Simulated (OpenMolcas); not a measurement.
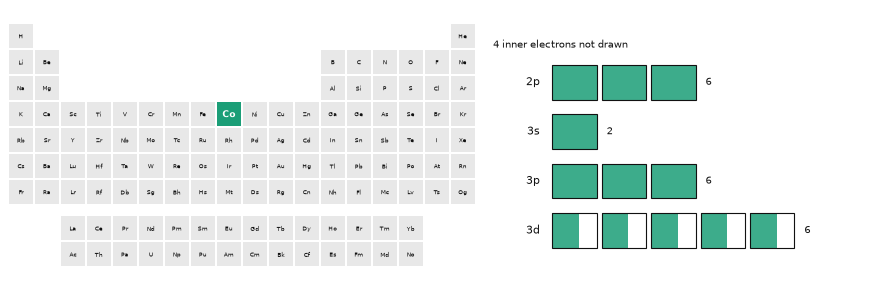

Figure 1. Left, the place of cobalt in the periodic table; right, the outer shells of the leading configuration of the lowest level: a box for each of the 2l + 1 orbitals, shaded by the share of the shell that is filled, with the electron count at the right.

## Co³⁺: multiconfigurational calculation

System: Co³⁺, among 6 point charges of −1.6 e at 1.96 Å, octahedron (Oh), whose field is part of the energies.
Method: state-averaged SS-CASPT2, IPEA shift 0.25, imaginary shift 0.1 hartree, closed shells 3s 3p correlated, active space 6 electrons in the shell 3d, basis ANO-RCC-VDZP, DKH2 scalar Hamiltonian, spin-orbit coupling by RASSI with atomic mean-field integrals (OpenMolcas).

**Log (extracts)**
```
--- CASPT2 ---
Orbital specifications:
      -----------------------

      Symmetry species                           1   2
                                                ag  au
      Frozen orbitals                            2   3
      Inactive orbitals                          1   3
      Active orbitals                            5   0
      Secondary orbitals                         7  13
      Deleted orbitals                           0   0
      Number of basis functions                 15  19
Type of calculation                        SS-CASPT2
      Fock operator                              state-specific
      IPEA shift                                 0.25
      Real shift                                 0.00
      Imaginary shift                            0.10
      The input orbitals will be transformed to quasi-canonical
Reference energy:       -1397.6287934162
      E2 (Non-variational):      -0.3100359057
      Shift correction:          -0.0000835426
      E2 (Variational):          -0.3101194483
      Total energy:           -1397.9389128645
      Residual norm:              0.0000001411
      Reference weight:           0.95649
      Contributions to the CASPT2 correlation energy
      Active & Virtual Only:         -0.0942384785
      One Inactive Excited:          -0.1498577259
      Two Inactive Excited:          -0.0659397013
Reference energy:       -1397.6287934162
      E2 (Non-variational):      -0.3100353085
      Shift correction:          -0.0000834556
      E2 (Variational):          -0.3101187641
      Total energy:           -1397.9389121803
      Residual norm:              0.0000001416
      Reference weight:           0.95649
      Contributions to the CASPT2 correlation energy
      Active & Virtual Only:         -0.0942381007
      One Inactive Excited:          -0.1498574872
      Two Inactive Excited:          -0.0659397206
::    CASPT2 Root  1     Total energy:  -1397.93891286
::    CASPT2 Root  2     Total energy:  -1397.93891218
::    CASPT2 Root  3     Total energy:  -1397.93891156
::    CASPT2 Root  4     Total energy:  -1397.92114948
::    CASPT2 Root  5     Total energy:  -1397.92115101
--- CASPT2 ---
Orbital specifications:
      -----------------------

      Symmetry species                           1   2
                                                ag  au
      Frozen orbitals                            2   3
      Inactive orbitals                          1   3
      Active orbitals                            5   0
      Secondary orbitals                         7  13
      Deleted orbitals                           0   0
      Number of basis functions                 15  19
Type of calculation                        SS-CASPT2
      Fock operator                              state-specific
      IPEA shift                                 0.25
      Real shift                                 0.00
      Imaginary shift                            0.10
      The input orbitals will be transformed to quasi-canonical
Reference energy:       -1397.5170886197
      E2 (Non-variational):      -0.3158864200
      Shift correction:          -0.0000829702
      E2 (Variational):          -0.3159693901
      Total energy:           -1397.8330580099
      Residual norm:              0.0000002626
      Reference weight:           0.95583
      Contributions to the CASPT2 correlation energy
      Active & Virtual Only:         -0.0948754923
      One Inactive Excited:          -0.1577691513
      Two Inactive Excited:          -0.0632417763
Reference energy:       -1397.5170886197
      E2 (Non-variational):      -0.3158514603
      Shift correction:          -0.0000829221
      E2 (Variational):          -0.3159343823
      Total energy:           -1397.8330230021
      Residual norm:              0.0000002672
      Reference weight:           0.95584
      Contributions to the CASPT2 correlation energy
      Active & Virtual Only:         -0.0948578041
      One Inactive Excited:          -0.1577540954
      Two Inactive Excited:          -0.0632395608
::    CASPT2 Root  1     Total energy:  -1397.83305801
::    CASPT2 Root  2     Total energy:  -1397.83302300
::    CASPT2 Root  3     Total energy:  -1397.83253783
::    CASPT2 Root  4     Total energy:  -1397.82649890
::    CASPT2 Root  5     Total energy:  -1397.82651056
::    CASPT2 Root  6     Total energy:  -1397.82622877
::    CASPT2 Root  7     Total energy:  -1397.82440174
::    CASPT2 Root  8     Total energy:  -1397.82358098
::    CASPT2 Root  9     Total energy:  -1397.82438749
::    CASPT2 Root 10     Total energy:  -1397.81677577
::    CASPT2 Root 11     Total energy:  -1397.81645980
::    CASPT2 Root 12     Total energy:  -1397.82231052
::    CASPT2 Root 13     Total energy:  -1397.82242327
::    CASPT2 Root 14     Total energy:  -1397.82231026
::    CASPT2 Root 15     Total energy:  -1397.81282938
::    CASPT2 Root 16     Total energy:  -1397.81283558
::    CASPT2 Root 17     Total energy:  -1397.81281261
::    CASPT2 Root 18     Total energy:  -1397.80924945
::    CASPT2 Root 19     Total energy:  -1397.80479342
::    CASPT2 Root 20     Total energy:  -1397.80431013
::    CASPT2 Root 21     Total energy:  -1397.80496563
::    CASPT2 Root 22     Total energy:  -1397.80299335
::    CASPT2 Root 23     Total energy:  -1397.80296901
::    CASPT2 Root 24     Total energy:  -1397.80301857
::    CASPT2 Root 25     Total energy:  -1397.79313563
::    CASPT2 Root 26     Total energy:  -1397.79312337
::    CASPT2 Root 27     Total energy:  -1397.78627100
::    CASPT2 Root 28     Total energy:  -1397.78333162
::    CASPT2 Root 29     Total energy:  -1397.78343447
::    CASPT2 Root 30     Total energy:  -1397.78333565
--- CASPT2 ---
Orbital specifications:
      -----------------------

      Symmetry species                           1   2
                                                ag  au
      Frozen orbitals                            2   3
      Inactive orbitals                          1   3
      Active orbitals                            5   0
      Secondary orbitals                         7  13
      Deleted orbitals                           0   0
      Number of basis functions                 15  19
Type of calculation                        SS-CASPT2
      Fock operator                              state-specific
      IPEA shift                                 0.25
      Real shift                                 0.00
      Imaginary shift                            0.10
      The input orbitals will be transformed to quasi-canonical
Reference energy:       -1397.4693692498
      E2 (Non-variational):      -0.3110115399
      Shift correction:          -0.0000741401
      E2 (Variational):          -0.3110856800
      Total energy:           -1397.7804549297
      Residual norm:              0.0000000647
      Reference weight:           0.95814
      Contributions to the CASPT2 correlation energy
      Active & Virtual Only:         -0.0932361085
      One Inactive Excited:          -0.1542850627
      Two Inactive Excited:          -0.0634903687
Reference energy:       -1397.4618052650
      E2 (Non-variational):      -0.3151717883
      Shift correction:          -0.0000806050
      E2 (Variational):          -0.3152523933
      Total energy:           -1397.7770576583
      Residual norm:              0.0000002169
      Reference weight:           0.95639
      Contributions to the CASPT2 correlation energy
      Active & Virtual Only:         -0.0939197220
      One Inactive Excited:          -0.1600785395
      Two Inactive Excited:          -0.0611735268
::    CASPT2 Root  1     Total energy:  -1397.78045493
::    CASPT2 Root  2     Total energy:  -1397.77705766
::    CASPT2 Root  3     Total energy:  -1397.77601573
::    CASPT2 Root  4     Total energy:  -1397.77693946
::    CASPT2 Root  5     Total energy:  -1397.77047992
::    CASPT2 Root  6     Total energy:  -1397.77039977
::    CASPT2 Root  7     Total energy:  -1397.77040303
::    CASPT2 Root  8     Total energy:  -1397.76432955
::    CASPT2 Root  9     Total energy:  -1397.76422477
::    CASPT2 Root 10     Total energy:  -1397.75926415
::    CASPT2 Root 11     Total energy:  -1397.76562927
::    CASPT2 Root 12     Total energy:  -1397.75842635
::    CASPT2 Root 13     Total energy:  -1397.75837400
::    CASPT2 Root 14     Total energy:  -1397.75753404
::    CASPT2 Root 15     Total energy:  -1397.76034693
::    CASPT2 Root 16     Total energy:  -1397.76051017
::    CASPT2 Root 17     Total energy:  -1397.76064518
::    CASPT2 Root 18     Total energy:  -1397.75152022
::    CASPT2 Root 19     Total energy:  -1397.75166465
::    CASPT2 Root 20     Total energy:  -1397.74617248
::    CASPT2 Root 21     Total energy:  -1397.74608936
::    CASPT2 Root 22     Total energy:  -1397.74615097
::    CASPT2 Root 23     Total energy:  -1397.73525387
::    CASPT2 Root 24     Total energy:  -1397.74108033
::    CASPT2 Root 25     Total energy:  -1397.74113861
::    CASPT2 Root 26     Total energy:  -1397.74118620
::    CASPT2 Root 27     Total energy:  -1397.72418758
::    CASPT2 Root 28     Total energy:  -1397.72418459
::    CASPT2 Root 29     Total energy:  -1397.69713095
::    CASPT2 Root 30     Total energy:  -1397.69272322
```

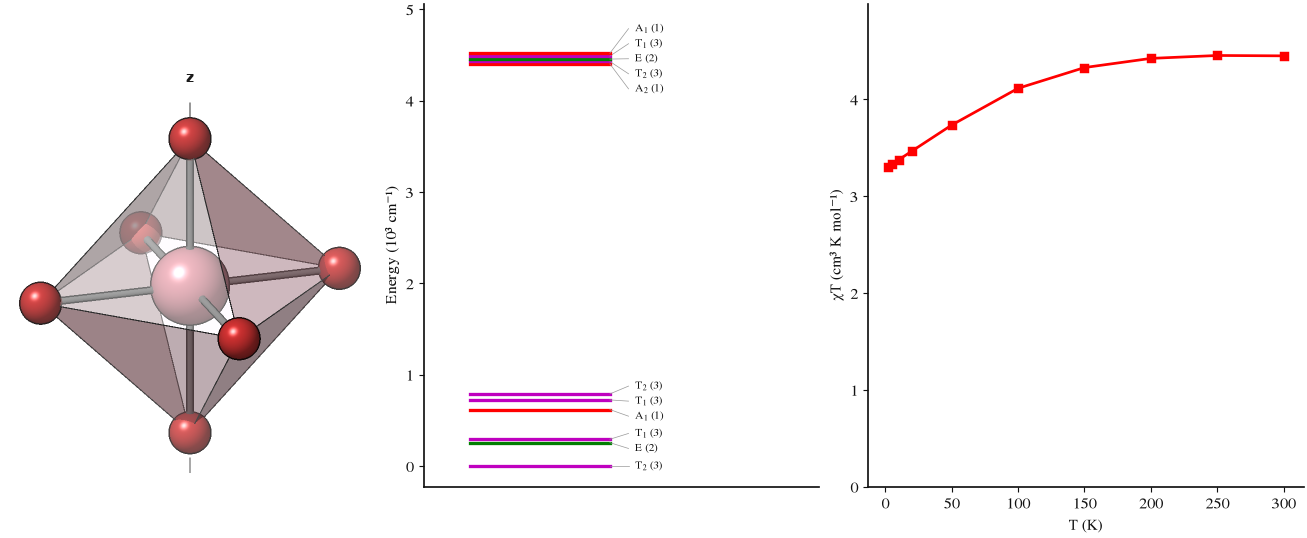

Figure 2. Co³⁺ (3d⁶) among 6 point charges of −1.6 e at 1.96 Å, arranged as: octahedron (Oh), with its levels and susceptibility. Labels give the representation in O, Td, D4 or D3 as the site allows (double group for half-integer spin) where it could be assigned and, in brackets, the degeneracy; spin-free states, where drawn, share the zero of the spin-orbit levels. Powder susceptibility by Van Vleck's formula. The ground level is T₂, 3-fold degenerate, 100 % from states of spin multiplicity 5. The next level lies at 256 cm⁻¹ (E). χT is 3.30 cm³ K mol⁻¹ at 2 K and 4.45 at 300 K, an effective moment of 5.97 μB.

**Input**
```
&GATEWAY
Coord
1

Co 0.0 0.0 0.0
Basis=ANO-RCC-VDZP
Group=XYZ
NoMove
AngMom=0.0 0.0 0.0
AMFI
XField
3 Angstrom 0
1.960000 0.000000 0.000000 -1.600000
0.000000 1.960000 0.000000 -1.600000
0.000000 0.000000 1.960000 -1.600000
&SEWARD
&RASSCF
FileOrb=start.orb
Symmetry=1
Spin=5
nActEl=6 0 0
Inactive=3 6
Ras2=5 0
CIRoot=5 5 1
SDav=5
CIMx=300
Iter=120 100
PrWF=0.3
OrbListing=Nothing
MaxOrb=0
>>> COPY $Project.JobIph JOB001
&RASSCF
FileOrb=start.orb
Symmetry=1
Spin=3
nActEl=6 0 0
Inactive=3 6
Ras2=5 0
CIRoot=45 45 1
SDav=45
CIMx=300
Iter=120 100
PrWF=0.3
OrbListing=Nothing
MaxOrb=0
>>> COPY $Project.JobIph JOB002
&RASSCF
FileOrb=start.orb
Symmetry=1
Spin=1
nActEl=6 0 0
Inactive=3 6
Ras2=5 0
CIRoot=50 50 1
SDav=50
CIMx=300
Iter=120 100
PrWF=0.3
OrbListing=Nothing
MaxOrb=0
>>> COPY $Project.JobIph JOB003
&RASSI
NrOfJobIphs=3 5 45 50
1 2 3 4 5
1 2 3 4 5 6 7 8 9 10 11 12 13 14 15 16 17 18 19 20 21 22 23 24 25 26 27
28 29 30 31 32 33 34 35 36 37 38 39 40 41 42 43 44 45
1 2 3 4 5 6 7 8 9 10 11 12 13 14 15 16 17 18 19 20 21 22 23 24 25 26 27
28 29 30 31 32 33 34 35 36 37 38 39 40 41 42 43 44 45 46 47 48 49 50
IphNames
JOB001
JOB002
JOB003
EJob
SpinOrbit
DIPRint=1.0
SOCoupling=1000.0
Subsets=2
Property=9
'ANGMOM' 1 'ANGMOM' 2 'ANGMOM' 3 'MLTPL  1' 1 'MLTPL  1' 2 'MLTPL  1' 3
'AMFI' 1 'AMFI' 2 'AMFI' 3
SOProperty=3
'ANGMOM' 1 'ANGMOM' 2 'ANGMOM' 3
>>> COPY JOB001 $Project.JobIph
&CASPT2
Multistate=5 1 2 3 4 5
NoMult
Frozen=2 3
IPEA=0.25
Imaginary=0.1
MaxIter=60
WThr=0.0 0.3 0.05
PrWF=0.5
NoMix
>>> COPY JOB002 $Project.JobIph
&CASPT2
Multistate=45 1 2 3 4 5 6 7 8 9 10 11 12 13 14 15 16 17 18 19 20 21 22
23 24 25 26 27 28 29 30 31 32 33 34 35 36 37 38 39 40 41 42 43 44 45
NoMult
Frozen=2 3
IPEA=0.25
Imaginary=0.1
MaxIter=60
WThr=0.0 0.3 0.05
PrWF=0.5
NoMix
>>> COPY JOB003 $Project.JobIph
&CASPT2
Multistate=50 1 2 3 4 5 6 7 8 9 10 11 12 13 14 15 16 17 18 19 20 21 22
23 24 25 26 27 28 29 30 31 32 33 34 35 36 37 38 39 40 41 42 43 44 45 46
47 48 49 50
NoMult
Frozen=2 3
IPEA=0.25
Imaginary=0.1
MaxIter=60
WThr=0.0 0.3 0.05
PrWF=0.5
NoMix
```

The file start.orb holds starting orbitals from an earlier step. A driver script formed the levels outside the program, from RASSI's spin-orbit matrix and the CASPT2 energies (for multi-state variants, the effective Hamiltonian), averaged over the components of each term or state. The log and the time are those of the CASPT2 step.

Launched with:
```bash
OMP_NUM_THREADS=1 MOLCAS_MEM=1689 MOLCAS_PROJECT=a pymolcas a.inp > a.log  # once for each step of the input, in one work folder
```

**Results in brief**

- outcome: converged; degenerate states are split by up to 415 cm⁻¹
- energy of the lowest spin-free term: −1397.93891 hartree
- energy of the lowest spin-orbit level: −1397.94136 hartree
- CASPT2 correlation energy: −0.3101 hartree
- largest spread among components of a term: 415.0 cm⁻¹
- lowest reference weight: 0.946
- hardware: 1 thread of Arm Neoverse V1, 24 GiB of memory available, shared host
- wall time: 6.4 s

**Remarks**

The components of ³T1, which symmetry makes degenerate, are split by 415 cm⁻¹ in CASPT2, and those of 11 more by over 50 cm⁻¹. This is an artefact; the levels of such states rest on averages and are uncertain by about as much. Caveats: point charges lack covalency, field too small at true ligand charges; small active space favours high spin, ground spin may be wrong.
